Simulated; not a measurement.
**Run report: Ga$_{8}$N$_{8}$F, geometry relaxation (part 1 of 3)**

The run: geometry relaxation of Ga$_{8}$N$_{8}$F (slab, 17 atoms in the cell). Method and program: DFT PBE, scalar-relativistic, plane waves, PAW, PAW set soft_1, spin-polarised.

The structure derives from an entry of the Crystallography Open Database. The input holds or restrains some coordinates. Forces given for the steps count only the free coordinates. Figures and captions count atoms from 1; the log counts them from 0 in places.

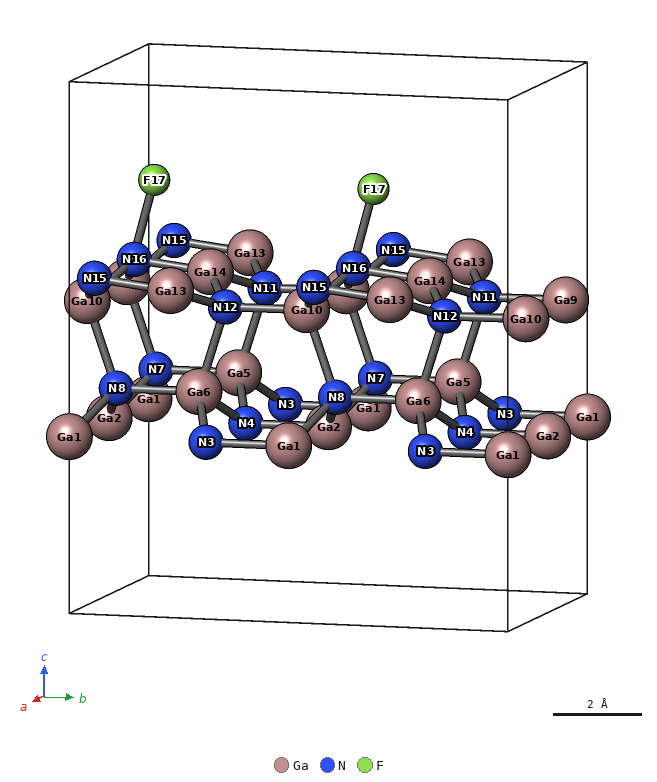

The structure as given in the input (ball-and-stick view of the 1 × 2 repeat of the cell, with the vacuum cut short, seen slightly off an axis; atoms are numbered from 1 in the order of the input). An atom can appear more than once, as a periodic image.

### The input
```yaml
crystal:
  lattice:
    - [6.4373054514, 0.0, 0.0]
    - [0.0, 5.2434880734, 0.0]
    - [0.0, 0.0, 19.1910778269]
  atoms:
    - { symbol: Ga, position: [0.0, 0.0008659249, 0.2084301901] }
    - { symbol: Ga, position: [0.5, 0.0008659249, 0.2084301901] }
    - { symbol: "N", position: [0.0, 0.6241340751, 0.2084301901] }
    - { symbol: "N", position: [0.5, 0.6241340751, 0.2084301901] }
    - { symbol: Ga, position: [0.25, 0.5008659249, 0.2568456578] }
    - { symbol: Ga, position: [0.75, 0.5008659249, 0.2568456578] }
    - { symbol: "N", position: [0.25, 0.1241340751, 0.2568456578] }
    - { symbol: "N", position: [0.75, 0.1241340751, 0.2568456578] }
    - { symbol: Ga, position: [0.25, 0.9918618156, 0.3610150164] }
    - { symbol: Ga, position: [0.75, 0.9918618156, 0.3610150164] }
    - { symbol: "N", position: [0.25, 0.6214454689, 0.360282998] }
    - { symbol: "N", position: [0.75, 0.6214454689, 0.360282998] }
    - { symbol: Ga, position: [0.0, 0.4623164221, 0.3897090819] }
    - { symbol: Ga, position: [0.5, 0.4623164221, 0.3897090819] }
    - { symbol: "N", position: [0.0, 0.1155219646, 0.4007632034] }
    - { symbol: "N", position: [0.5, 0.1155219646, 0.4007632034] }
    - { symbol: F, position: [0.25, 0.1155219646, 0.4853121369], spin: 1.0 }
basis:
  ecutwfc: 420
kpoints:
  mp_grid: { grid: [4, 5, 1] }
hamiltonian:
  xc: pbe
  pseudopotentials: { kind: paw, paw: { folder: soft_1 } }
scf:
  occupations: { method: gaussian, width: 0.05 }
output:
  forces: true
  eigenvalues: true
  populations: true
  write_density: true
  write_potential: true
  elf: true
  volumetric_format: npy
magnetization:
  spin_polarized: true
relax:
  adjacent_minimum: "off"
  f_tol: 0.025
  max_steps: 16
  constraints:
    - { sites: [0, 1, 2, 3, 4, 5, 6, 7, 8, 9, 10, 11, 12, 13, 14, 15] }
    - { sites: [16], fix: xy }
efield:
  axis: 3
  dipole_correction: true
  ramp_width: 0.04
```

Command:
```bash
dft run input.yaml --threads 4 --pin off --max-ram 12288MiB --backend cpu --events-out ev --progress --plain --runs-dir out
```

### Output
```
Engine: dft, aarch64-unknown-linux-gnu
Pseudopotentials: kind: paw
Pseudopotential: Ga, paw, valence charge 13, recommended cutoff 420 eV (normal), [file]
Pseudopotential: N, paw, valence charge 5, recommended cutoff 420 eV (normal), [file]
Pseudopotential: F, paw, valence charge 7, recommended cutoff 420 eV (normal), [file]
Functional definition: PBE
  parameter kappa = 0.804
  parameter beta = 0.06672455060314922
  exchange = pbe_x(kappa = kappa, mu = beta*pi^2/3)
  correlation = pbe_c(beta = beta)
Crystal: 17 atoms, lattice volume = 647.774 Å³
Basis set: ecut = 420 eV, 12697 PW (Γ), exchange–correlation on 90×72×270 points (8 copies of the dense FFT grid, shifted against one another)
Bands: 93, of which v1, the nominal top of the filled ones, is band 76 counted from 1 (75 counted from 0)
Symmetry: 2 space group operations
k-points: 9 of 20 (time reversal used)
Non-local potential: Ga, projectors of the file, l = 0: 2, l = 1: 2, l = 2: 3, l = 3: 1
Non-local potential: N, projectors of the file, l = 0: 2, l = 1: 2, l = 2: 1
Non-local potential: F, projectors of the file, l = 0: 2, l = 1: 2, l = 2: 1
PAW form: soft (Blöchl's): semilocal exchange-correlation on the pseudo side does not see the compensation charge
PAW one-centre angular grid: Ga, 590 points (default); XC on 64 Gauss nodes
PAW one-centre angular grid: N, 110 points (default); XC on 64 Gauss nodes
PAW one-centre angular grid: F, 110 points (default); XC on 64 Gauss nodes
Initial density: superposition of atomic densities (neutral atoms: chi_scale 0, normalization atom)
Starting moments: Σ|m| = 1 μB on 1 of 17 sites
Initial wavefunctions: pseudopotential atomic-orbital guess
Functional: x = pbe(κ = 0.804, μ = 0.2195149727645171), c = pbe(β = 0.06672455060314922)
SCF iter   1: F=—  HF=-34159.728029 eV  |F-HF|=—  |Δ(HF+E_count)|=         —  Δρ=4.61e-2 (↑4.58e-2 ↓4.61e-2)  dr2=6.71e1  dr2_m=5.40e-1  M=1.000 μB ∫|m|=1.055 μB  β_m=0.30  ethr=3.10e-3  p=-0.000 e·Å  D=-3.77e-6 V/Å  ΔV_dip=0.00 eV  dr2_dipole=3.11e-1  V_vac-E_F(+/−)=9.90/9.90 eV  ⟨swp⟩=6.3  Hψ=6792  notcnv=0  defer=84
efield: sawtooth ramp at fractional position 0.8269 (placed from the atoms, in the widest stretch of the axis that holds none; the zero of the levels goes with the place), width 0.0400; the density the first Hamiltonian is built on has a dipole p = -0.000 e·Å; the dipole correction subtracts the counter field D = -3.77e-6 V/Å, which shifts the + side's vacuum level by +0.00 eV against the − side's; the planar-averaged density in the ramp window peaks in size at 5.3e-6 e/Å³
preconditioner: auto → Resta (q_TF=auto, 2.140 Å⁻¹)  ε∞=2.4  [insulator: Δε(μ)=0.171 eV  Ē_g=15.049 eV  σ=0.050 eV  W_gap=0.98  n_scr=102 (ndim 8)  ℏωp=17.9 eV  f_vac=0.616  D(μ)=0.14/eV (n_scr^D=0)  ε∞_Penn≈2.4  vacuum switching on, ρ_ref=1.6e-2 e/Å³]
spin=Collinear: Resta preconditioning applied to the charge; magnetization (m = ρ↑ − ρ↓) channel mixes plain (no charge-response kernel on spin).
SCF iter   2: F=—  HF=-34143.415534 eV  |F-HF|=—  |Δ(HF+E_count)|=    1.63e1  Δρ=1.99e-2 (↑1.74e-2 ↓1.99e-2)  dr2=8.20e0  dr2_m=3.45e-1  M=1.000 μB ∫|m|=1.064 μB  β_m=0.30  ethr=3.10e-3  p=-0.254 e·Å  D=-7.09e-2 V/Å  ΔV_dip=1.36 eV  dr2_dipole=4.40e-2  V_vac-E_F(+/−)=8.11/6.75 eV  ⟨swp⟩=3.0  Hψ=3717  notcnv=0  defer=222  κ⁻¹=1.0e0(r=1)
SCF iter   3: F=—  HF=-34141.844959 eV  |F-HF|=—  |Δ(HF+E_count)|=    1.57e0  Δρ=1.19e-2 (↑1.11e-2 ↓1.19e-2)  dr2=1.56e0  dr2_m=1.21e-1  M=1.000 μB ∫|m|=1.074 μB  β_m=0.30  ethr=3.10e-3  p=-0.408 e·Å  D=-1.14e-1 V/Å  ΔV_dip=2.19 eV  dr2_dipole=6.83e-2  V_vac-E_F(+/−)=7.22/5.04 eV  ⟨swp⟩=2.7  Hψ=3007  notcnv=0  defer=230  κ⁻¹=4.3e-2(r=2)
SCF iter   4: F=—  HF=-34141.762969 eV  |F-HF|=—  |Δ(HF+E_count)|=   8.20e-2  Δρ=8.83e-3 (↑7.24e-3 ↓8.83e-3)  dr2=7.15e-1  dr2_m=1.00e-1  M=1.000 μB ∫|m|=1.075 μB  β_m=0.30  ethr=1.03e-3  p=-0.321 e·Å  D=-8.97e-2 V/Å  ΔV_dip=1.72 eV  dr2_dipole=8.13e-3  V_vac-E_F(+/−)=7.10/5.38 eV  ⟨swp⟩=2.9  Hψ=2137  notcnv=0  defer=230  κ⁻¹=1.1e-2(r=3)
SCF iter   5: F=—  HF=-34141.727747 eV  |F-HF|=—  |Δ(HF+E_count)|=   3.52e-2  Δρ=3.33e-3 (↑3.08e-3 ↓3.33e-3)  dr2=6.52e-2  dr2_m=4.21e-2  M=1.000 μB ∫|m|=1.081 μB  β_m=1.00  ethr=4.74e-4  p=-0.338 e·Å  D=-9.44e-2 V/Å  ΔV_dip=1.81 eV  dr2_dipole=3.76e-3  V_vac-E_F(+/−)=6.85/5.04 eV  ⟨swp⟩=2.7  Hψ=2548  notcnv=0  defer=232  κ⁻¹=1.0e-3(r=4)
SCF iter   6: F=—  HF=-34141.744522 eV  |F-HF|=—  |Δ(HF+E_count)|=   1.68e-2  Δρ=8.12e-4 (↑6.94e-4 ↓8.12e-4)  dr2=9.84e-3  dr2_m=8.72e-4  M=1.000 μB ∫|m|=1.104 μB  β_m=0.30  ethr=4.32e-5  p=-0.364 e·Å  D=-1.02e-1 V/Å  ΔV_dip=1.95 eV  dr2_dipole=1.41e-4  V_vac-E_F(+/−)=6.77/4.82 eV  ⟨swp⟩=2.0  Hψ=2934  notcnv=0  defer=234  κ⁻¹=3.9e-4(r=5)
SCF iter   7: F=—  HF=-34141.748696 eV  |F-HF|=—  |Δ(HF+E_count)|=   4.17e-3  Δρ=5.17e-4 (↑5.17e-4 ↓4.46e-4)  dr2=3.00e-3  dr2_m=6.14e-4  M=1.000 μB ∫|m|=1.105 μB  β_m=1.00  ethr=6.52e-6  p=-0.368 e·Å  D=-1.03e-1 V/Å  ΔV_dip=1.97 eV  dr2_dipole=4.01e-6  V_vac-E_F(+/−)=6.77/4.80 eV  ⟨swp⟩=2.0  Hψ=1905  notcnv=0  defer=234  κ⁻¹=4.0e-5(r=6)
SCF iter   8: F=—  HF=-34141.750826 eV  |F-HF|=—  |Δ(HF+E_count)|=   2.13e-3  Δρ=2.13e-4 (↑2.13e-4 ↓2.11e-4)  dr2=8.56e-4  dr2_m=5.21e-5  M=1.000 μB ∫|m|=1.111 μB  β_m=0.30  ethr=1.99e-6  p=-0.371 e·Å  D=-1.04e-1 V/Å  ΔV_dip=1.99 eV  dr2_dipole=1.06e-4  V_vac-E_F(+/−)=6.74/4.75 eV  ⟨swp⟩=2.3  Hψ=2872  notcnv=0  defer=234  κ⁻¹=9.8e-6(r=7)
SCF iter   9: F=—  HF=-34141.752061 eV  |F-HF|=—  |Δ(HF+E_count)|=   1.23e-3  Δρ=1.71e-4 (↑1.17e-4 ↓1.71e-4)  dr2=1.75e-4  dr2_m=8.53e-5  M=1.000 μB ∫|m|=1.111 μB  β_m=0.30  ethr=5.67e-7  p=-0.365 e·Å  D=-1.02e-1 V/Å  ΔV_dip=1.96 eV  dr2_dipole=1.82e-5  V_vac-E_F(+/−)=6.73/4.77 eV  ⟨swp⟩=2.1  Hψ=2814  notcnv=0  defer=234  κ⁻¹=1.1e-6(r=8)
SCF iter  10: F=—  HF=-34141.752634 eV  |F-HF|=—  |Δ(HF+E_count)|=   5.73e-4  Δρ=1.05e-4 (↑1.05e-4 ↓8.44e-5)  dr2=2.94e-5  dr2_m=4.21e-5  M=1.000 μB ∫|m|=1.112 μB  β_m=0.30  ethr=1.16e-7  p=-0.367 e·Å  D=-1.02e-1 V/Å  ΔV_dip=1.96 eV  dr2_dipole=6.13e-7  V_vac-E_F(+/−)=6.73/4.76 eV  ⟨swp⟩=2.0  Hψ=2839  notcnv=0  defer=234  κ⁻¹=1.2e-6(r=8)
SCF iter  11: F=—  HF=-34141.752929 eV  |F-HF|=—  |Δ(HF+E_count)|=   2.95e-4  Δρ=8.61e-5 (↑7.65e-5 ↓8.61e-5)  dr2=4.64e-6  dr2_m=3.82e-5  M=1.000 μB ∫|m|=1.112 μB  β_m=0.30  ethr=1.03e-8  p=-0.366 e·Å  D=-1.02e-1 V/Å  ΔV_dip=1.96 eV  dr2_dipole=3.87e-7  V_vac-E_F(+/−)=6.72/4.76 eV  ⟨swp⟩=26.0  Hψ=19977  notcnv=0  κ⁻¹=9.2e-7(r=8)
SCF iter  12: F=—  HF=-34141.753074 eV  |F-HF|=—  |Δ(HF+E_count)|=   1.45e-4  Δρ=6.67e-5 (↑6.62e-5 ↓6.67e-5)  dr2=4.60e-7  dr2_m=2.60e-5  M=1.000 μB ∫|m|=1.112 μB  β_m=0.30  ethr=3.07e-9  p=-0.367 e·Å  D=-1.02e-1 V/Å  ΔV_dip=1.96 eV  dr2_dipole=7.98e-9  V_vac-E_F(+/−)=6.72/4.76 eV  ⟨swp⟩=14.2  Hψ=14526  notcnv=0  κ⁻¹=1.4e-6(r=8)
SCF iter  13: F=—  HF=-34141.753150 eV  |F-HF|=—  |Δ(HF+E_count)|=   7.61e-5  Δρ=5.79e-5 (↑5.56e-5 ↓5.79e-5)  dr2=1.14e-7  dr2_m=1.91e-5  M=1.000 μB ∫|m|=1.112 μB  β_m=1.20  ethr=3.04e-10  p=-0.367 e·Å  D=-1.02e-1 V/Å  ΔV_dip=1.96 eV  dr2_dipole=1.48e-9  V_vac-E_F(+/−)=6.72/4.76 eV  ⟨swp⟩=13.9  Hψ=14227  notcnv=0
Mixer restart at iter 13: flushing history
spin-set hold released at iteration 13 (site moments contracting): the magnetisation degrees of freedom join the quasi-Newton model from the next iteration; the mixer history was flushed
SCF iter  14: F=—  HF=-34141.753179 eV  |F-HF|=—  |Δ(HF+E_count)|=   2.92e-5  Δρ=1.71e-5 (↑7.79e-6 ↓1.71e-5)  dr2=1.38e-6  dr2_m=8.04e-7  M=1.000 μB ∫|m|=1.113 μB  β_m=1.20  ethr=7.56e-11  p=-0.367 e·Å  D=-1.02e-1 V/Å  ΔV_dip=1.96 eV  dr2_dipole=3.79e-8  V_vac-E_F(+/−)=6.72/4.76 eV  ⟨swp⟩=13.6  Hψ=15616  notcnv=0  κ⁻¹=1.0e0(r=1)
density mixer auto → broyden: gapped, with many states about μ (density of states about μ 0.44 of a free-electron gas's, 102 screened modes)
SCF iter  15: F=-34141.753236 eV  HF=-34141.753208 eV  |F-HF|=2.79e-5  |Δ(HF+E_count)|=   2.96e-5  Δρ=5.60e-6 (↑5.60e-6 ↓4.66e-6)  dr2=1.53e-7  dr2_m=9.93e-8  M=1.000 μB ∫|m|=1.113 μB  ethr=7.56e-11  p=-0.367 e·Å  D=-1.02e-1 V/Å  ΔV_dip=1.97 eV  dr2_dipole=5.67e-9  V_vac-E_F(+/−)=6.72/4.76 eV  ⟨swp⟩=13.8  Hψ=13993  notcnv=0
SCF 1 converged in 15 iterations: F = -34141.753236 eV  dr2 = 1.53e-7
  greatest PAW one-centre occupation: 0.996 electrons in one spin orbital (limit 2), on the Ga atom at site 8 (counted from 0), in its partial waves of l = 2
relax step   1: F+E_penalty+E_count = -34141.75323641 eV  Δ(F+E_penalty+E_count) = +0.000e0 eV  max|allowed force component| = 2.523e-1 eV/Å  Δτ_max = 0.0000 Å  (15 SCF iters, dr2 threshold 1.56e-5 eV, accepted)
Initial density: handed on by an earlier stage of this run
Starting moments: Σ|m| = 1 μB on 1 of 17 sites; this step starts from the density that it was given
Initial wavefunctions: those handed on with the density
iter 1 solved again at ethr=3.91e-6 eV; its pass at ethr=3.10e-3 eV (dr2=5.90e-3 eV) is discarded
```

The PBE relaxation behind this (17 atoms in its input) took 3.5 min of wall time on 4 threads of Arm Neoverse V2, with a peak memory of 1.9 GiB. The host was shared, so the time is rough. The program was a development build.
